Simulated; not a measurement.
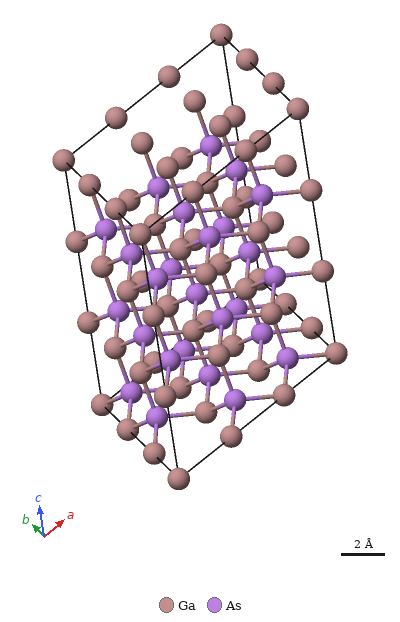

*The starting structure (ball-and-stick view of the cell of the calculation, seen slightly off an axis). An atom can appear more than once, as a periodic image.*

Near neighbours in the periodic cell (some may lie outside the picture): Ga has 3 As at 2.40 to 2.50 Å; Ga has 4 As at 2.45 Å; As has 4 Ga at 2.40 to 2.50 Å.

**Run report: Ga27As26, geometry relaxation (part 1 of 3)**

Ga27As26 (defect cell, 53 atoms in the cell), computed with DFT PBE, scalar-relativistic, plane waves, PAW, spin-polarised.

The structure derives from an entry of the Crystallography Open Database.

## Log
```
settings of this run that can trade accuracy for cost: output.eigenvalues: false. Do not mix this run's numbers with those of runs without the same settings; the input reference describes each key
Engine: dft, aarch64-unknown-linux-gnu
Pseudopotentials: kind: paw
Pseudopotential: Ga, paw, valence charge 13, recommended cutoff 420 eV (normal), Ga.paw
Pseudopotential: As, paw, valence charge 15, recommended cutoff 420 eV (normal), As.paw
Functional definition: PBE
  parameter kappa = 0.804
  parameter beta = 0.06672455060314922
  exchange = pbe_x(kappa = kappa, mu = beta*pi^2/3)
  correlation = pbe_c(beta = beta)
Crystal: 53 atoms, lattice volume = 1219.838 Å³
Basis set: ecut = 420 eV, 23829 PW (Γ), exchange–correlation on 162×162×162 points (8 copies of the dense FFT grid, shifted against one another)
Bands: 446, of which v1, the nominal top of the filled ones, is band 371 counted from 1 (370 counted from 0)
Symmetry: 1 space group operations
Space group: P1 (ITA 1), of the structure as read, at distance tolerance 1.1e-4 Å
Magnetic group: BNS 1.1 (UNI 1), of the structure as read, at distance tolerance 1.1e-4 Å
k-points: 1
Non-local potential: Ga, projectors of the file, l = 0: 2, l = 1: 2, l = 2: 3, l = 3: 1
Non-local potential: As, projectors of the file, l = 0: 2, l = 1: 2, l = 2: 3, l = 3: 1
PAW form: soft (Blöchl's): semilocal exchange-correlation on the pseudo side does not see the compensation charge
PAW one-centre angular grid: Ga, 590 points (default); XC on 64 Gauss nodes
PAW one-centre angular grid: As, 590 points (default); XC on 64 Gauss nodes
Initial density: superposition of atomic densities (chi_scale 0.1, normalization cell)
Starting moments: Σ|m| = 2 μB on 4 of 53 sites
Initial wavefunctions: pseudopotential atomic-orbital guess
Functional: x = pbe(κ = 0.804, μ = 0.2195149727645171), c = pbe(β = 0.06672455060314922)
SCF iter   1: F=—  HF=-228408.615588 eV  |F-HF|=—  |Δ(HF+E_count)|=         —  Δρ=2.44e-2 (↑2.39e-2 ↓2.44e-2)  dr2=2.49e1  dr2_m=2.00e0  M=0.102 μB ∫|m|=0.234 μB  β_m=0.30  ethr=3.10e-3  ⟨swp⟩=6.0  Hψ=3418  notcnv=0
preconditioner: auto → Kerker (q_TF=auto, 2.511 Å⁻¹)  [metal: Δε(μ)=0.009 eV  Ē_g=14.106 eV  σ=0.050 eV  W_gap=0.10  n_scr=330 (ndim 8)  ℏωp=23.3 eV  f_vac=0.006  D(μ)=22.38/eV (n_scr^D=136)]
spin=Collinear: Kerker preconditioning applied to the charge; magnetization (m = ρ↑ − ρ↓) channel mixes plain (no charge-response kernel on spin).
SCF iter   2: F=—  HF=-228406.105148 eV  |F-HF|=—  |Δ(HF+E_count)|=    2.51e0  Δρ=1.88e-2 (↑1.80e-2 ↓1.88e-2)  dr2=1.52e1  dr2_m=9.97e-1  M=0.083 μB ∫|m|=0.186 μB  β_m=0.30  ethr=3.10e-3  ⟨swp⟩=1.0  Hψ=1026  notcnv=0  defer=74
SCF iter   3: F=—  HF=-228403.162916 eV  |F-HF|=—  |Δ(HF+E_count)|=    2.94e0  Δρ=7.70e-3 (↑7.50e-3 ↓7.70e-3)  dr2=1.18e0  dr2_m=4.96e-1  M=0.068 μB ∫|m|=0.151 μB  β_m=0.30  ethr=2.05e-3  ⟨swp⟩=4.0  Hψ=993  notcnv=0  defer=136
SCF iter   4: F=—  HF=-228403.038504 eV  |F-HF|=—  |Δ(HF+E_count)|=   1.24e-1  Δρ=5.87e-3 (↑5.87e-3 ↓5.00e-3)  dr2=5.01e-1  dr2_m=2.47e-1  M=0.058 μB ∫|m|=0.124 μB  β_m=0.30  ethr=1.60e-4  ⟨swp⟩=2.0  Hψ=1563  notcnv=0  defer=136
SCF iter   5: F=—  HF=-228403.183109 eV  |F-HF|=—  |Δ(HF+E_count)|=   1.45e-1  Δρ=3.92e-3 (↑3.92e-3 ↓3.45e-3)  dr2=1.54e-1  dr2_m=1.23e-1  M=0.050 μB ∫|m|=0.102 μB  β_m=0.30  ethr=6.76e-5  ⟨swp⟩=2.0  Hψ=930  notcnv=0  defer=136
SCF iter   6: F=—  HF=-228403.224104 eV  |F-HF|=—  |Δ(HF+E_count)|=   4.10e-2  Δρ=2.67e-3 (↑2.35e-3 ↓2.67e-3)  dr2=4.29e-2  dr2_m=6.11e-2  M=0.043 μB ∫|m|=0.083 μB  β_m=0.30  ethr=2.07e-5  ⟨swp⟩=2.0  Hψ=1252  notcnv=0  defer=136
SCF iter   7: F=—  HF=-228403.240832 eV  |F-HF|=—  |Δ(HF+E_count)|=   1.67e-2  Δρ=1.71e-3 (↑1.64e-3 ↓1.71e-3)  dr2=1.01e-2  dr2_m=3.04e-2  M=0.036 μB ∫|m|=0.069 μB  β_m=0.30  ethr=5.79e-6  ⟨swp⟩=2.0  Hψ=1648  notcnv=0  defer=136
Mixer restart at iter 7: flushing history
spin-set hold released at iteration 7 (site moments contracting): the magnetisation degrees of freedom join the quasi-Newton model from the next iteration; the mixer history was flushed
SCF iter   8: F=—  HF=-228403.239190 eV  |F-HF|=—  |Δ(HF+E_count)|=   1.64e-3  Δρ=1.19e-3 (↑1.18e-3 ↓1.19e-3)  dr2=8.38e-3  dr2_m=1.51e-2  M=0.031 μB ∫|m|=0.057 μB  β_m=0.60  ethr=1.36e-6  ⟨swp⟩=2.0  Hψ=1016  notcnv=0  defer=136
SCF iter   9: F=—  HF=-228403.240819 eV  |F-HF|=—  |Δ(HF+E_count)|=   1.63e-3  Δρ=1.46e-4 (↑1.45e-4 ↓1.46e-4)  dr2=4.04e-3  dr2_m=1.43e-4  M=0.016 μB ∫|m|=0.025 μB  β_m=0.59  ethr=1.13e-6  ⟨swp⟩=2.0  Hψ=916  notcnv=0  defer=136
SCF iter  10: F=—  HF=-228403.240622 eV  |F-HF|=—  |Δ(HF+E_count)|=   1.97e-4  Δρ=7.98e-5 (↑6.85e-5 ↓7.98e-5)  dr2=2.81e-3  dr2_m=6.26e-6  M=0.011 μB ∫|m|=0.016 μB  β_m=0.79  ethr=5.46e-7  ⟨swp⟩=3.0  Hψ=1365  notcnv=0  defer=136
SCF iter  11: F=—  HF=-228403.240583 eV  |F-HF|=—  |Δ(HF+E_count)|=   3.91e-5  Δρ=7.33e-5 (↑7.33e-5 ↓6.86e-5)  dr2=9.81e-4  dr2_m=4.38e-7  M=0.002 μB ∫|m|=0.004 μB  β_m=0.66  ethr=3.79e-7  ⟨swp⟩=2.0  Hψ=1238  notcnv=0  defer=136
SCF iter  12: F=—  HF=-228403.240284 eV  |F-HF|=—  |Δ(HF+E_count)|=   2.99e-4  Δρ=2.97e-5 (↑2.38e-5 ↓2.97e-5)  dr2=6.22e-5  dr2_m=1.62e-6  M=-0.005 μB ∫|m|=0.009 μB  β_m=0.83  ethr=1.32e-7  ⟨swp⟩=2.0  Hψ=1238  notcnv=0  defer=136
SCF iter  13: F=-228403.240297 eV  HF=-228403.240294 eV  |F-HF|=3.02e-6  |Δ(HF+E_count)|=   9.79e-6  Δρ=8.97e-6 (↑8.58e-6 ↓8.97e-6)  dr2=5.80e-6  dr2_m=1.81e-7  M=-0.004 μB ∫|m|=0.006 μB  ethr=8.39e-9  ⟨swp⟩=3.0  Hψ=2384  notcnv=0
WARN: the starting moments were not kept: the SCF closed with an absolute magnetisation of 5.6e-3 μB, where they sum to 2 μB in size (4 sites). That is at most 0.1 of that sum. Measured as dr2_m measures the in/out step, that magnetisation stands 1.8e-7 eV from none, at or under the dr2_threshold of 6.3e-5 eV: it is no larger than a step whose dr2_m would equal this threshold. The system may hold no moment; this SCF shows only that its start led to no more than that. To try another start: raise the starting moments (crystal.atoms[].spin, magnetization.per_species, magnetization.initial_magnetization, or on a non-collinear deck that types none of these the spinor_matrix: blocks that start its atoms; where the total moment is fixed, keep their sum and leave initial_magnetization as it is; typed ones take the place of any that the run laid by itself, positive ones on a crystal's lanthanoids without a Hubbard term where scf.initial_density.shell_occupations: [] is typed) or, if the notice of its spin-set hold's release reads "site moments contracting" or "site moments show no strong build", lengthen the hold (scf.mixing.spin_hold: { on: { confirm: 4 } }). Each may lead to a state that holds a moment. A second SCF, from the converged charge density, with the starting moments and any scf.initial_density.shell_occupations laid on it anew, would have followed, and was not run: the deck does not ask for one (magnetization.retry_lost_moments is false, the default). To let it run, set magnetization.retry_lost_moments: true and run the deck again, where that key's refused combinations let it; where memory then withholds it, that run's warning says so.
SCF 1 converged in 13 iterations: F = -228403.240297 eV  dr2 = 5.80e-6
  greatest PAW one-centre occupation: 0.999 electrons in one spin orbital (limit 2), on the As atom at site 29 (counted from 0), in its partial waves of l = 2
relax step   1: F+E_penalty+E_count = -228403.24029697 eV  Δ(F+E_penalty+E_count) = +0.000e0 eV  max|allowed force component| = 4.139e-1 eV/Å  Δτ_max = 0.0000 Å  (13 SCF iters, dr2 threshold 6.25e-5 eV, accepted)
Initial density: handed on by an earlier stage of this run
Starting moments: Σ|m| = 2 μB on 4 of 53 sites; this step starts from the density that it was given
Initial wavefunctions: those handed on with the density
iter 1 solved again at ethr=6.11e-6 eV; its pass at ethr=3.10e-3 eV (dr2=4.52e-2 eV) is discarded
SCF iter   1: F=—  HF=-228403.333982 eV  |F-HF|=—  |Δ(HF+E_count)|=         —  Δρ=2.00e-3 (↑1.34e-3 ↓2.00e-3)  dr2=4.60e-2  dr2_m=2.24e-2  M=-0.001 μB ∫|m|=0.020 μB  β_m=0.30  ethr=6.11e-6  ⟨swp⟩=2.0  Hψ=2200  notcnv=0  defer=136
preconditioner: auto → Kerker (q_TF=auto, 2.511 Å⁻¹)  [metal: Δε(μ)=0.000 eV  Ē_g=14.534 eV  σ=0.050 eV  W_gap=0.00  n_scr=330 (ndim 8)  ℏωp=23.3 eV  f_vac=0.102  D(μ)=22.57/eV (n_scr^D=136)]
spin=Collinear: Kerker preconditioning applied to the charge; magnetization (m = ρ↑ − ρ↓) channel mixes plain (no charge-response kernel on spin).
SCF iter   2: F=—  HF=-228403.341176 eV  |F-HF|=—  |Δ(HF+E_count)|=   7.19e-3  Δρ=1.42e-3 (↑9.64e-4 ↓1.42e-3)  dr2=3.45e-2  dr2_m=1.11e-2  M=-0.001 μB ∫|m|=0.015 μB  β_m=0.65  ethr=6.11e-6  ⟨swp⟩=1.0  Hψ=756  notcnv=0  defer=136
SCF iter   3: F=—  HF=-228403.345555 eV  |F-HF|=—  |Δ(HF+E_count)|=   4.38e-3  Δρ=1.66e-4 (↑1.42e-4 ↓1.66e-4)  dr2=9.31e-3  dr2_m=6.80e-5  M=-0.000 μB ∫|m|=0.002 μB  β_m=0.82  ethr=4.65e-6  ⟨swp⟩=2.0  Hψ=1077  notcnv=0  defer=136
SCF iter   4: F=—  HF=-228403.345101 eV  |F-HF|=—  |Δ(HF+E_count)|=   4.53e-4  Δρ=1.23e-4 (↑1.21e-4 ↓1.23e-4)  dr2=2.40e-3  dr2_m=4.40e-6  M=-0.000 μB ∫|m|=0.001 μB  β_m=0.67  ethr=1.26e-6  ⟨swp⟩=2.0  Hψ=1238  notcnv=0  defer=136
SCF iter   5: F=—  HF=-228403.344202 eV  |F-HF|=—  |Δ(HF+E_count)|=   8.99e-4  Δρ=5.77e-5 (↑5.77e-5 ↓5.45e-5)  dr2=7.24e-4  dr2_m=8.31e-7  M=0.000 μB ∫|m|=0.002 μB  β_m=0.82  ethr=3.24e-7  ⟨swp⟩=2.0  Hψ=1632  notcnv=0  defer=136
SCF iter   6: F=—  HF=-228403.344148 eV  |F-HF|=—  |Δ(HF+E_count)|=   5.38e-5  Δρ=3.18e-5 (↑3.18e-5 ↓3.14e-5)  dr2=1.85e-4  dr2_m=2.46e-7  M=0.000 μB ∫|m|=0.001 μB  β_m=0.91  ethr=9.76e-8  ⟨swp⟩=2.0  Hψ=1238  notcnv=0  defer=136
SCF iter   7: F=—  HF=-228403.344157 eV  |F-HF|=—  |Δ(HF+E_count)|=   8.73e-6  Δρ=1.20e-5 (↑1.20e-5 ↓1.19e-5)  dr2=2.40e-5  dr2_m=6.32e-9  M=0.000 μB ∫|m|=0.000 μB  β_m=0.85  ethr=2.50e-8  ⟨swp⟩=2.0  Hψ=1496  notcnv=0  defer=136
SCF iter   8: F=-228403.344152 eV  HF=-228403.344157 eV  |F-HF|=4.51e-6  |Δ(HF+E_count)|=   5.36e-8  Δρ=7.63e-6 (↑7.63e-6 ↓7.42e-6)  dr2=8.80e-6  dr2_m=4.20e-9  M=0.000 μB ∫|m|=0.000 μB  ethr=1.44e-9  ⟨swp⟩=4.0  Hψ=2584  notcnv=0
the starting moments were not kept: the SCF closed with an absolute magnetisation of 9.7e-5 μB, where they sum to 2 μB in size (4 sites). That is at most 0.1 of that sum. Measured as dr2_m measures the in/out step, that magnetisation stands 1.4e-10 eV from none, at or under the dr2_threshold of 1.1e-5 eV: it is no larger than a step whose dr2_m would equal this threshold.
SCF 2 converged in 8 iterations: F = -228403.344152 eV  dr2 = 8.80e-6
  greatest PAW one-centre occupation: 0.999 electrons in one spin orbital (limit 2), on the As atom at site 47 (counted from 0), in its partial waves of l = 2
relax step   2: F+E_penalty+E_count = -228403.34415226 eV  Δ(F+E_penalty+E_count) = -1.039e-1 eV  max|allowed force component| = 6.425e-2 eV/Å  Δτ_max = 0.0407 Å  (8 SCF iters, dr2 threshold 1.07e-5 eV, accepted)
SCF iter   1: F=—  HF=-228403.347432 eV  |F-HF|=—  |Δ(HF+E_count)|=         —  Δρ=5.70e-4 (↑3.73e-4 ↓5.70e-4)  dr2=2.14e-3  dr2_m=1.90e-3  M=-0.002 μB ∫|m|=0.007 μB  β_m=0.30  ethr=5.14e-6  ⟨swp⟩=4.0  Hψ=1728  notcnv=0  defer=136
preconditioner: auto → Kerker (q_TF=auto, 2.511 Å⁻¹)  [metal: Δε(μ)=0.000 eV  Ē_g=14.528 eV  σ=0.050 eV  W_gap=0.00  n_scr=330 (ndim 8)  ℏωp=23.3 eV  f_vac=0.102  D(μ)=22.57/eV (n_scr^D=136)]
spin=Collinear: Kerker preconditioning applied to the charge; magnetization (m = ρ↑ − ρ↓) channel mixes plain (no charge-response kernel on spin).
SCF iter   2: F=—  HF=-228403.348038 eV  |F-HF|=—  |Δ(HF+E_count)|=   6.06e-4  Δρ=4.04e-4 (↑2.68e-4 ↓4.04e-4)  dr2=1.35e-3  dr2_m=9.42e-4  M=-0.002 μB ∫|m|=0.005 μB  β_m=0.65  ethr=2.89e-7  ⟨swp⟩=1.5  Hψ=1027  notcnv=0  defer=136
SCF iter   3: F=—  HF=-228403.348574 eV  |F-HF|=—  |Δ(HF+E_count)|=   5.37e-4  Δρ=3.06e-5 (↑2.84e-5 ↓3.06e-5)  dr2=1.26e-4  dr2_m=1.58e-6  M=-0.001 μB ∫|m|=0.002 μB  β_m=0.82  ethr=1.82e-7  ⟨swp⟩=2.0  Hψ=1238  notcnv=0  defer=136
SCF iter   4: F=—  HF=-228403.348541 eV  |F-HF|=—  |Δ(HF+E_count)|=   3.30e-5  Δρ=1.67e-5 (↑1.65e-5 ↓1.67e-5)  dr2=4.44e-5  dr2_m=7.32e-8  M=-0.001 μB ∫|m|=0.001 μB  β_m=0.73  ethr=1.70e-8  ⟨swp⟩=2.0  Hψ=1496  notcnv=0  defer=136
SCF iter   5: F=—  HF=-228403.349004 eV  |F-HF|=—  |Δ(HF+E_count)|=   4.63e-4  Δρ=7.80e-6 (↑7.78e-6 ↓7.80e-6)  dr2=2.06e-5  dr2_m=8.54e-9  M=-0.000 μB ∫|m|=0.000 μB  β_m=0.85  ethr=5.99e-9  ⟨swp⟩=2.0  Hψ=1494  notcnv=0  defer=136
SCF iter   6: F=—  HF=-228403.349003 eV  |F-HF|=—  |Δ(HF+E_count)|=   1.76e-6  Δρ=4.55e-6 (↑4.55e-6 ↓4.55e-6)  dr2=7.73e-6  dr2_m=2.94e-9  M=-0.000 μB ∫|m|=0.000 μB  β_m=0.92  ethr=2.78e-9  ⟨swp⟩=2.0  Hψ=1422  notcnv=0  defer=136
SCF iter   7: F=—  HF=-228403.349002 eV  |F-HF|=—  |Δ(HF+E_count)|=   2.69e-7  Δρ=2.70e-6 (↑2.70e-6 ↓2.69e-6)  dr2=1.91e-6  dr2_m=2.64e-10  M=0.000 μB ∫|m|=0.000 μB  β_m=0.75  ethr=1.04e-9  ⟨swp⟩=2.0  Hψ=1496  notcnv=0  defer=136
SCF iter   8: F=—  HF=-228403.349002 eV  |F-HF|=—  |Δ(HF+E_count)|=   7.74e-7  Δρ=1.46e-6 (↑1.46e-6 ↓1.39e-6)  dr2=5.11e-7  dr2_m=4.99e-10  M=0.000 μB ∫|m|=0.000 μB  β_m=0.87  ethr=2.58e-10  ⟨swp⟩=2.0  Hψ=1498  notcnv=0  defer=136
SCF iter   9: F=-228403.349002 eV  HF=-228403.349002 eV  |F-HF|=2.10e-9  |Δ(HF+E_count)|=   1.03e-8  Δρ=5.75e-7 (↑5.67e-7 ↓5.75e-7)  dr2=5.65e-8  dr2_m=1.78e-11  M=0.000 μB ∫|m|=0.000 μB  ethr=1.35e-11  ⟨swp⟩=2.0  Hψ=2398  notcnv=0
the starting moments were not kept: the SCF closed with an absolute magnetisation of 3.8e-5 μB, where they sum to 2 μB in size (4 sites). That is at most 0.1 of that sum. Measured as dr2_m measures the in/out step, that magnetisation stands 9.6e-12 eV from none, at or under the dr2_threshold of 1.0e-7 eV: it is no larger than a step whose dr2_m would equal this threshold.
SCF 3 converged in 9 iterations: F = -228403.349002 eV  dr2 = 5.65e-8
relax step   3: F+E_penalty+E_count = -228403.34900158 eV  Δ(F+E_penalty+E_count) = -4.849e-3 eV  max|allowed force component| = 2.444e-2 eV/Å  Δτ_max = 0.0169 Å  (9 SCF iters, accepted)
```

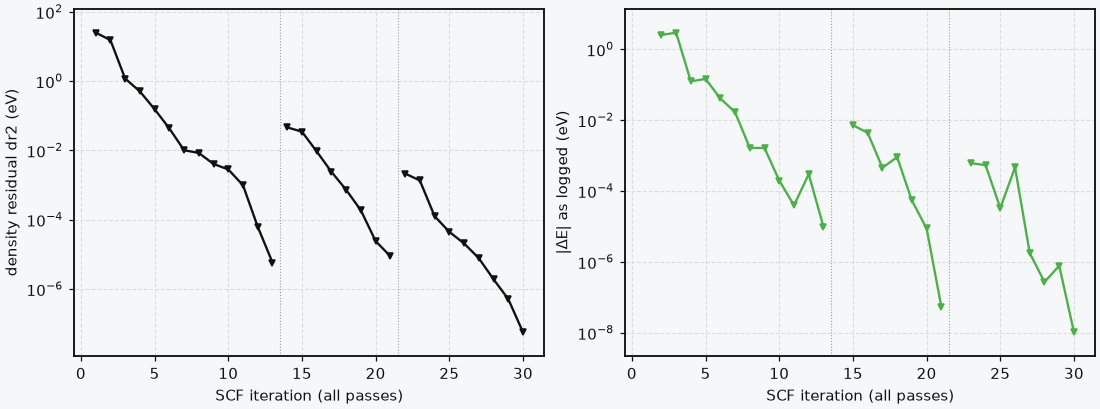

*Convergence of the self-consistent field: density residual dr2 and size of the energy change against the SCF iteration. The dotted lines part the SCF passes of the relaxation: geometry steps, rejected trials and re-solves on a re-selected basis.*

The passes take 13, 8 and 9 iterations.

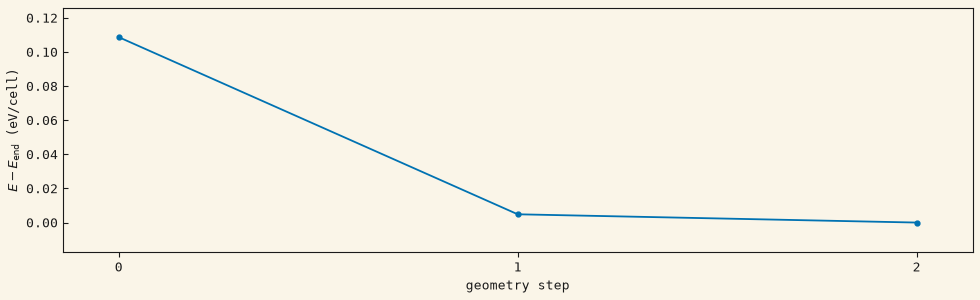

*Progress of the relaxation, step by step (the first geometry is step 0 here and step 1 in the log).*

The run behind this (53 atoms in its input) took 53 s of wall time on 8 threads of Arm Neoverse V1, with a peak memory of 3 GiB. Launch command: `dft run input.yaml --threads 8 --pin off --max-ram 16384MiB --backend cpu --events-out ev --progress --plain --runs-dir out`. The host was shared with other jobs. The program was a development build.
